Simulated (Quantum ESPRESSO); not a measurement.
# BaF₂: zone-centre modes as displacements

Frankdicksonite (BaF₂), cubic, space group Fm3̄m (No. 225). Drawn are two of the zone-centre modes. The arrows give direction and relative size of each atom's displacement. Modes computed with LDA in Quantum ESPRESSO, at the computed lattice constants.

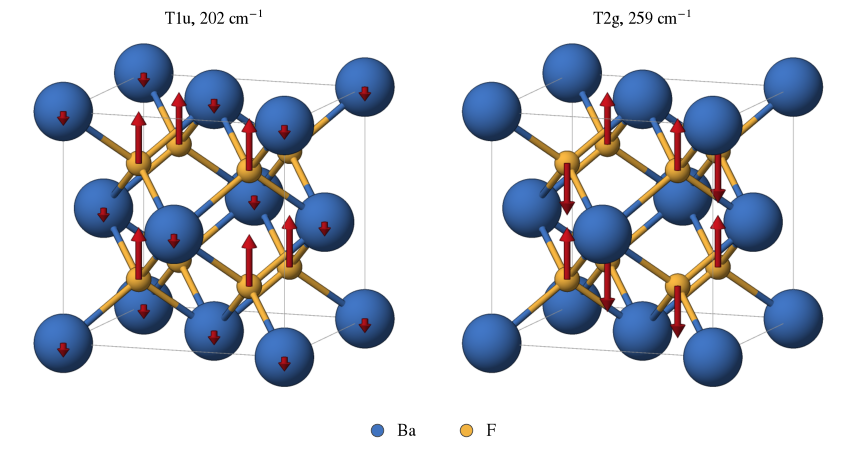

The T1u mode at 202 cm⁻¹ is threefold, so the motion can also point elsewhere; in it F has 78 % of the kinetic energy. It absorbs infrared light. The T2g mode at 259 cm⁻¹ is threefold, so the motion can also point elsewhere; in it only F atoms move. It is seen in Raman scattering. For polar vibrations these are the transverse frequencies; the longitudinal partner, which the crystal's own electric field lifts, lies higher.

Measured cost of this study's runs, whether or not they are used above (LDA, BaF2, 3 atoms, k-mesh 8×8×8, cutoff 84 Ry), on shared hosts:

| program | run | hardware | wall time |
| --- | --- | --- | --- |
| Quantum ESPRESSO's pw.x | SCF | 4 MPI ranks of Arm Neoverse V1 | 15 s |
| Quantum ESPRESSO's ph.x | phonons by linear response | 4 MPI ranks of Arm Neoverse V1 | 15 min |
| Quantum ESPRESSO's dynmat.x | zone-centre modes, IR and Raman | 1 thread of Arm Neoverse V1 | 0.46 s |

Each time is that of one step. Some steps read the files of earlier runs, which need not all be listed here.

[This study's Quantum ESPRESSO runs used a patched development version (8.0dev).]
